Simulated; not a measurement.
# CH₆F₂Si₂: a spread of methods and bases, part 2 of 2

Gaussian basis; the settings change from run to run. The steps go on from the part before.

**9. SPW92/pcseg-2**

Options: atoms shaken by 0.15 Å, the search for lower states set to light.

in.yaml reads:

```yaml
crystal:
  periodic: [false, false, false]
  atoms:
    - {symbol: F, position_ang: [-2.735546, -0.865441, 0.436869]}
    - {symbol: Si, position_ang: [-1.168490, -0.620202, -0.280799]}
    - {symbol: C, position_ang: [-0.057356, 0.181761, 0.654821]}
    - {symbol: Si, position_ang: [1.537217, 0.809668, 0.039991]}
    - {symbol: F, position_ang: [2.263631, 1.119535, 1.080201]}
    - {symbol: H, position_ang: [-1.800745, 0.050938, -1.815621]}
    - {symbol: H, position_ang: [-0.927818, -1.743064, -1.069671]}
    - {symbol: H, position_ang: [-0.050597, -0.611727, 1.417943]}
    - {symbol: H, position_ang: [-0.468797, 0.546074, 1.212089]}
    - {symbol: H, position_ang: [1.410008, 1.587288, -0.826145]}
    - {symbol: H, position_ang: [2.107167, -0.872850, -0.611133]}
basis:
  gaussian: {orbitals: pcseg-2}
hamiltonian: {xc: {name: SPW92}}
scf: {lower_state_search: light}
output: {forces: true}
```

Run with:

```
dft run in.yaml --threads 4 --pin off --events-out ev --progress --plain --max-ram 10444MiB
```

The log of the run, shortened:

```text
Functional definition: SPW92
  name "SPW92"
  cite "Dirac, Proc. Camb. Phil. Soc. 26, 376 (1930) doi:10.1017/S0305004100016108"
  cite "Slater, Phys. Rev. 81, 385 (1951) doi:10.1103/PhysRev.81.385"
  cite "Perdew & Wang, Phys. Rev. B 45, 13244 (1992) doi:10.1103/PhysRevB.45.13244"
[...]
1298 factors; their error is unknown
[...]
mean field -22212.10906562 eV, -816.2799522532 hartree, gradient 1.7e-5 eV, S^2 0.000000; 0 other end points of the search recorded, 0 dependent functions left out
[...]
reference -22212.10911605 eV, -816.2799541066 hartree; 29, 29 occupied and 213, 213 virtual orbitals, 1298 factors
Total energy: -22212.10911605 eV, -816.2799541066 hartree
Atom 0 at    -2.735546    -0.865441     0.436869 Å, force     2.962834     0.354673    -0.484706 eV/Å
Atom 1 at    -1.168490    -0.620202    -0.280799 Å, force    -7.869920    -0.013317    -5.110758 eV/Å
Atom 2 at    -0.057356     0.181761     0.654821 Å, force    14.794175   -11.747722   -14.944498 eV/Å
Atom 3 at     1.537217     0.809668     0.039991 Å, force   -10.765339   -16.950393   -10.385435 eV/Å
Atom 4 at     2.263631     1.119535     1.080201 Å, force    13.337449     6.121032    18.214651 eV/Å
Atom 5 at    -1.800745     0.050938    -1.815621 Å, force     1.007873    -0.050616     2.208341 eV/Å
Atom 6 at    -0.927818    -1.743064    -1.069671 Å, force     0.965192    -2.225313    -0.155307 eV/Å
Atom 7 at    -0.050597    -0.611727     1.417943 Å, force     1.717468    -1.344781     0.038336 eV/Å
Atom 8 at    -0.468797     0.546074     1.212089 Å, force   -14.514327    15.271088    18.429833 eV/Å
Atom 9 at     1.410008     1.587288    -0.826145 Å, force    -1.085053     7.913129    -8.451646 eV/Å
Atom 10 at     2.107167    -0.872850    -0.611133 Å, force    -0.550352     2.672220     0.641188 eV/Å
Dipole moment:     0.680588     0.396033     0.374694 e Å
```

Wall time 1.2 s (4 threads of AMD EPYC 9B14, shared host).

Largest force 27.992 eV/Å, dipole 4.19 D.

**10. B2GP-PLYP/def2-SVP**

in.yaml reads:

```yaml
crystal:
  periodic: [false, false, false]
  atoms:
    - {symbol: F, position_ang: [-2.727158, -0.975035, 0.318751]}
    - {symbol: Si, position_ang: [-1.395532, -0.604808, -0.490710]}
    - {symbol: C, position_ang: [-0.130936, 0.055680, 0.696181]}
    - {symbol: Si, position_ang: [1.508677, 0.549411, -0.019395]}
    - {symbol: F, position_ang: [2.449199, 1.092342, 1.157961]}
    - {symbol: H, position_ang: [-1.760355, 0.412072, -1.506802]}
    - {symbol: H, position_ang: [-0.916930, -1.843720, -1.150783]}
    - {symbol: H, position_ang: [0.048212, -0.707901, 1.462470]}
    - {symbol: H, position_ang: [-0.560206, 0.930427, 1.199064]}
    - {symbol: H, position_ang: [1.355212, 1.644734, -1.007513]}
    - {symbol: H, position_ang: [2.195117, -0.610304, -0.638624]}
basis:
  gaussian: {orbitals: def2-SVP}
hamiltonian: {xc: {name: B2GP-PLYP}}
output: {forces: true}
```

Launched as before.

The log of the run, shortened:

```text
Functional definition: B2GP-PLYP
  name "B2GP-PLYP"
  cite "Karton, Tarnopolsky, Lamère, Schatz & Martin, J. Phys. Chem. A 112, 12868 (2008) doi:10.1021/jp801805p"
  cite "Becke, Phys. Rev. A 38, 3098 (1988) doi:10.1103/PhysRevA.38.3098"
  cite "Lee, Yang & Parr, Phys. Rev. B 37, 785 (1988) doi:10.1103/PhysRevB.37.785"
[...]
1042 factors; integrals over basis functions are off by at most 1.1e-3 eV
[...]
mean field -22293.05394721 eV, -819.2546217851 hartree, gradient 3.8e-6 eV, S^2 0.000000; 0 other end points of the search recorded, 0 dependent functions left out
13 core orbitals not correlated: weight in the atoms' cores, before any rotation towards them, 1.000 or more for the frozen orbitals, at most 0.000 for the correlated occupied ones
reference -22293.05407613 eV, -819.2546265231 hartree; 16, 16 occupied and 79, 79 virtual orbitals, 1042 factors
[...]
Atom 1 at    -1.395532    -0.604808    -0.490710 Å, force     0.501190     0.094161    -0.596869 eV/Å
Atom 2 at    -0.130936     0.055680     0.696181 Å, force     0.029892    -0.013606    -0.151266 eV/Å
Atom 3 at     1.508677     0.549411    -0.019395 Å, force    -0.242673    -0.207882    -0.717012 eV/Å
Atom 4 at     2.449199     1.092342     1.157961 Å, force     0.546518     0.315829     0.685548 eV/Å
Atom 5 at    -1.760355     0.412072    -1.506802 Å, force     0.049935    -0.039986     0.036267 eV/Å
Atom 6 at    -0.916930    -1.843720    -1.150783 Å, force     0.008843     0.070578     0.019264 eV/Å
Atom 7 at     0.048212    -0.707901     1.462470 Å, force     0.023915    -0.112648     0.129065 eV/Å
Atom 8 at    -0.560206     0.930427     1.199064 Å, force    -0.067011     0.131656     0.089669 eV/Å
Atom 9 at     1.355212     1.644734    -1.007513 Å, force    -0.017562    -0.066652     0.025884 eV/Å
Atom 10 at     2.195117    -0.610304    -0.638624 Å, force    -0.058763     0.043702     0.007712 eV/Å
Dipole moment:     0.029290    -0.012867    -0.148938 e Å
```

Wall time 2.6 s (4 threads of AMD EPYC 9B14, shared host).

Largest force 0.932 eV/Å, dipole 0.73 D.

**11. The runs in one table**

| level | charge | multiplicity | geometry | functions | energy (eV) | time |
| --- | --- | --- | --- | --- | --- | --- |
| SPW92/aug-pcseg-2 | 1 | 2 | relaxed | 376 | -22211.741 | 37 s |
| wPBEh/def2-TZVPP | 0 | 1 | shaken | 261 | -22318.082 | 3.4 s |
| wPBEh/x2c-TZVPPall | 1 | 2 | relaxed | 261 | -22346.220 | 18 s |
| SPW92/6-31++G** | 1 | 2 | shaken | 139 | -22206.610 | 4.4 s |
| B2PLYP/aug-cc-pVTZ | -1 | 2 | scaled | 376 | -22317.717 | 2.7 min |
| BLYP/def2-SVPD | 0 | 1 | shaken, point charge | 162 | -22316.827 | 1.9 s |
| r2SCANh/cc-pVTZ | 0 | 3 | shaken, point charge | 242 | -22352.935 | 18 s |
| SPW92/pcseg-2 | 0 | 1 | shaken | 242 | -22212.109 | 1.2 s |
| B2GP-PLYP/def2-SVP | 0 | 1 | relaxed | 108 | -22300.994 | 2.6 s |

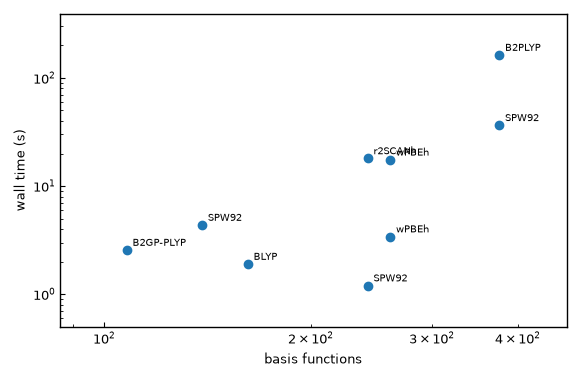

Wall time against the number of basis functions (shared host).

**12. What came out**

The summary covers parts 1 to 2.

| quantity | value |
| --- | --- |
| runs | 9 |
| quickest | SPW92/pcseg-2, 1.2 s |
| slowest | B2PLYP/aug-cc-pVTZ, 2.7 min |

What this shows: The runs differ in state or geometry as well as level, so their energies can't be set against each other. Run time spans a factor of 136, from SPW92/pcseg-2 to B2PLYP/aug-cc-pVTZ. The jobs differ in tasks and options as well as level. At the PBE0-D4/def2-TZVP geometry and in the same state, runs without warnings or point charges leave forces up to 0.93 eV/Å (B2GP-PLYP/def2-SVP), against 28.0 eV/Å where the atoms were moved.
